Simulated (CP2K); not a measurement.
# NClO (nitrosyl chloride): PBE/cc-pVTZ

What is the vertical ionisation energy of NClO (nitrosyl chloride) at PBE/cc-pVTZ? 

Program for the calculation: CP2K 2026.2.

6 further runs of the same task are left out: 6 that didn't finish.

**What was measured.**

From NIST CCCBDB, for the gas: dipole moment 1.9 D.

How close the calculation comes is told below.

### 1 The system as given

The species is NClO (3 atoms), meant as a singlet with charge 0. As SMILES, `O=NCl`. The coordinates come from a PBE0-D4/def2-TZVP relaxation.

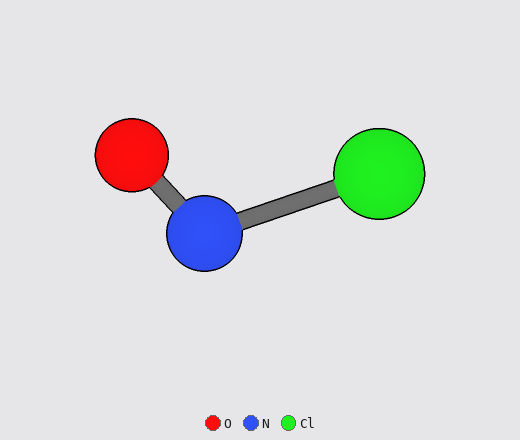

The structure, seen from a chosen angle (oxygen red, nitrogen blue, chlorine green).

### 2 The energy at PBE/cc-pVTZ

Input file qs.inp:

```
&GLOBAL
   PROJECT_NAME qs
   RUN_TYPE ENERGY
   PRINT_LEVEL MEDIUM
&END GLOBAL

&FORCE_EVAL
   METHOD QS
   &DFT
      BASIS_SET_FILE_NAME ./cc_pvtz.basis
      POTENTIAL_FILE_NAME POTENTIAL
      CHARGE 0
      MULTIPLICITY 1
      &QS
         METHOD GAPW
         EPS_DEFAULT 1.0E-10
      &END QS
      ! real-space grids
      &MGRID
         CUTOFF 280
         REL_CUTOFF 50
         NGRIDS 4
      &END MGRID
      &POISSON
         PERIODIC NONE
         POISSON_SOLVER MULTIPOLE
      &END POISSON
      ! self-consistent field
      &SCF
         SCF_GUESS ATOMIC
         EPS_SCF 1.0E-07
         MAX_SCF 40
         &OT ON
            MINIMIZER CG
            PRECONDITIONER FULL_SINGLE_INVERSE
         &END OT
         &OUTER_SCF
            EPS_SCF 1.0E-07
            MAX_SCF 10
         &END OUTER_SCF
      &END SCF
      &XC
         &XC_FUNCTIONAL
            &GGA_X_PBE
            &END GGA_X_PBE
            &GGA_C_PBE
            &END GGA_C_PBE
         &END XC_FUNCTIONAL
      &END XC
      &PRINT
         &MOMENTS
            PERIODIC F
            REFERENCE COM
            MAX_MOMENT 1
         &END MOMENTS
         &MO_CUBES
            NLUMO 3
            NHOMO -1
            WRITE_CUBE F
         &END MO_CUBES
         &LOWDIN ON
         &END LOWDIN
         &HIRSHFELD OFF
         &END HIRSHFELD
      &END PRINT
   &END DFT
   ! atoms, cell and kinds
   &SUBSYS
      ! vacuum box
      &CELL
         ABC [angstrom] 9.1 8.5 8
         PERIODIC NONE
      &END CELL
      &COORD
         UNIT bohr
         O      1.8898773    -0.6393510     0.9710925
         N      0.0983602    -1.1329853    -0.0677278
         Cl    -1.9882375     1.7723741    -0.9033647
      &END COORD
      &TOPOLOGY
         &CENTER_COORDINATES
         &END CENTER_COORDINATES
      &END TOPOLOGY
      &KIND O
         BASIS_SET cc-pVTZ
         POTENTIAL ALL
         LEBEDEV_GRID 194
         RADIAL_GRID 100
      &END KIND
      &KIND N
         BASIS_SET cc-pVTZ
         POTENTIAL ALL
         LEBEDEV_GRID 194
         RADIAL_GRID 100
      &END KIND
      &KIND Cl
         BASIS_SET cc-pVTZ
         POTENTIAL ALL
         LEBEDEV_GRID 194
         RADIAL_GRID 100
      &END KIND
   &END SUBSYS
&END FORCE_EVAL
```

Started as:

```bash
$ OMP_NUM_THREADS=1 cp2k.psmp qs.inp > qs.out
```

The log of the run:

```text
CP2K| version string:                                       CP2K version 2026.2
[...]
 GLOBAL| Method name                                                        CP2K
[...]
 GLOBAL| Run type                                                         ENERGY
[...]
 DFT| Spin restricted Kohn-Sham (RKS) calculation                            RKS
 DFT| Multiplicity                                                             1
[...]
 DFT| Charge                                                                   0
[...]
 FUNCTIONAL| GGA_X_PBE:
[...]
 FUNCTIONAL| GGA_C_PBE:
[...]
 QS| Method:                                                                GAPW
[...]
 QS| Density cutoff [a.u.]:                                                140.0
[...]
 QS| Relative density cutoff [a.u.]:                                        25.0
[...]
                             - Atoms:                                          3
[...]
                             - Spherical basis functions:                     94
[...]
 Number of electrons:                                                         32
[...]
     1 OT CG       0.80E-01    0.8     0.97656565      -562.2289918450 -5.62E+02
[...]
    38 OT CG       0.69E-03    0.8     0.00000008      -589.8572931803  0.00E+00
  *** SCF run converged in    38 steps ***
[...]
  Overlap energy of the core charge distribution:               0.00000059047227
  Self energy of the core charge distribution:               -319.55212336776242
  Core Hamiltonian energy:                                   -279.55260250239024
  Hartree energy:                                              56.44576131661057
  Exchange-correlation energy:                                -10.05596688319239
[...]
                     Mulliken Population Analysis
 #  Atom  Element  Kind  Atomic population                           Net charge
       1     O        1          7.920694                              0.079306
       2     N        2          6.915185                              0.084815
       3     Cl       3         17.164121                             -0.164121
 # Total charge                             32.000000                  0.000000
[...]
  Dipole moment [Debye]
    X=  0.1242928E+01 Y= -0.1027973E+01 Z=  0.5781377E+00  Total=      1.7134298
[...]
 HOMO - LUMO gap [eV] :    2.522104
 ENERGY| Total FORCE_EVAL ( QS ) energy [hartree]           -589.857293180278248
[...]
```

Run time: 5.8 min. Hardware: 1 thread of Arm Neoverse V1, shared host; peak memory 0.41 GiB.

### 3 The doublet cation

Input file molecule.xyz:

```xyz
3

O      1.000080    -0.338330     0.513880
N      0.052050    -0.599550    -0.035840
Cl    -1.052130     0.937900    -0.478040
```

Input file job.inp:

```
&GLOBAL
 PROJECT job
 RUN_TYPE ENERGY
 PRINT_LEVEL MEDIUM
&END GLOBAL

&FORCE_EVAL
 METHOD QUICKSTEP
 &DFT
  BASIS_SET_FILE_NAME ./cc_pvtz.basis
  POTENTIAL_FILE_NAME POTENTIAL
  CHARGE 1
  MULTIPLICITY 2
  UKS T
  # Quickstep
  &QS
   METHOD GAPW
   EPS_DEFAULT 1.0E-10
  &END QS
  # real-space grids
  &MGRID
   CUTOFF 280
   REL_CUTOFF 50
   NGRIDS 4
  &END MGRID
  &POISSON
   PERIODIC NONE
   POISSON_SOLVER MULTIPOLE
  &END POISSON
  # SCF settings
  &SCF
   SCF_GUESS ATOMIC
   EPS_SCF 1.0E-06
   MAX_SCF 40
   &OT
    MINIMIZER CG
    PRECONDITIONER FULL_SINGLE_INVERSE
    LINESEARCH 3PNT
   &END OT
   &OUTER_SCF
    EPS_SCF 1.0E-06
    MAX_SCF 10
   &END OUTER_SCF
  &END SCF
  &XC
   &XC_FUNCTIONAL
    &GGA_X_PBE
    &END GGA_X_PBE
    &GGA_C_PBE
    &END GGA_C_PBE
   &END XC_FUNCTIONAL
  &END XC
  &PRINT
   &MOMENTS
    PERIODIC F
    REFERENCE COM
    MAX_MOMENT 1
   &END MOMENTS
   &MO_CUBES
    NLUMO 1
    NHOMO -1
    WRITE_CUBE F
   &END MO_CUBES
   &LOWDIN ON
   &END LOWDIN
   &HIRSHFELD OFF
   &END HIRSHFELD
  &END PRINT
 &END DFT
 # structure
 &SUBSYS
  # vacuum box
  &CELL
   ABC 9.1 8.5 8
   PERIODIC NONE
  &END CELL
  &TOPOLOGY
   COORD_FILE_NAME molecule.xyz
   COORD_FILE_FORMAT XYZ
   &CENTER_COORDINATES
   &END CENTER_COORDINATES
  &END TOPOLOGY
  &KIND O
   BASIS_SET cc-pVTZ
   POTENTIAL ALL
   LEBEDEV_GRID 194
   RADIAL_GRID 100
  &END KIND
  &KIND N
   BASIS_SET cc-pVTZ
   POTENTIAL ALL
   LEBEDEV_GRID 194
   RADIAL_GRID 100
  &END KIND
  &KIND Cl
   BASIS_SET cc-pVTZ
   POTENTIAL ALL
   LEBEDEV_GRID 194
   RADIAL_GRID 100
  &END KIND
 &END SUBSYS
&END FORCE_EVAL
```

Started as:

```bash
$ OMP_NUM_THREADS=1 cp2k.psmp -i job.inp > job.out 2>&1
```

The log of the run:

```text
CP2K| version string:                                       CP2K version 2026.2
[...]
 GLOBAL| Method name                                                        CP2K
[...]
 GLOBAL| Run type                                                         ENERGY
[...]
 DFT| Spin unrestricted (spin-polarized) Kohn-Sham calculation               UKS
 DFT| Multiplicity                                                             2
[...]
 DFT| Charge                                                                   1
[...]
 FUNCTIONAL| GGA_X_PBE:
[...]
 FUNCTIONAL| GGA_C_PBE:
[...]
 QS| Method:                                                                GAPW
[...]
 QS| Density cutoff [a.u.]:                                                140.0
[...]
 QS| Relative density cutoff [a.u.]:                                        25.0
[...]
                             - Atoms:                                          3
[...]
                             - Spherical basis functions:                     94
[...]
 Number of electrons:                                                         16
[...]
     1 OT CG       0.64E-01    1.4     0.53368654      -550.1604680148 -5.50E+02
[...]
    40 OT CG       0.58E-03    1.4     0.00000099      -589.4471317815 -3.98E-12
  *** SCF run converged in    40 steps ***
[...]
  Overlap energy of the core charge distribution:               0.00000059047285
  Self energy of the core charge distribution:               -319.55212336776242
  Core Hamiltonian energy:                                   -280.06378730223344
  Hartree energy:                                              57.03221226750865
  Exchange-correlation energy:                                 -9.69868359775358
[...]
                     Mulliken Population Analysis
 #  Atom  Element  Kind  Atomic population (alpha,beta) Net charge  Spin moment
       1     O        1         3.950113     3.764934     0.284953     0.185180
       2     N        2         3.427140     3.271349     0.301511     0.155791
       3     Cl       3         8.622746     7.963718     0.413536     0.659029
 # Total charge and spin       16.000000    15.000000     1.000000     1.000000
[...]
  Dipole moment [Debye]
    X=  0.8759599E+00 Y= -0.7716763E+00 Z=  0.4029236E+00  Total=      1.2349646
[...]
 HOMO - LUMO gap [eV] :    0.538389
 ENERGY| Total FORCE_EVAL ( QS ) energy [hartree]           -589.447131781485609
[...]
```

Run time: 19 min. Hardware: 1 thread of Arm Neoverse V1, shared host; peak memory 0.49 GiB.

### 4 Summary of results

At PBE/cc-pVTZ:

```
                                          quantity          value
                        singlet NClO: total energy  -589.85729 Eh
                       singlet NClO: dipole moment         1.71 D
                         singlet NClO: HOMO energy       -7.17 eV
                         singlet NClO: LUMO energy       -4.65 eV
                       singlet NClO: HOMO–LUMO gap        2.52 eV
                      doublet cation: total energy  -589.44713 Eh
doublet cation: HOMO energy (highest over α and β)      -15.68 eV
 doublet cation: LUMO energy (lowest over α and β)      -15.14 eV
                              doublet cation: ⟨S²⟩          0.757
vertical ionisation energy (to the doublet cation)      11.161 eV
```

What this shows: Removing an electron at fixed nuclei costs 11.16 eV (1077 kJ/mol). The negative HOMO energy of the first species, 7.17 eV, lies 3.99 eV below that difference. At PBE/cc-pVTZ: Experiment gives 1.90 D for the dipole moment (NIST CCCBDB), so the computed value is 0.19 D (10 %) too low.
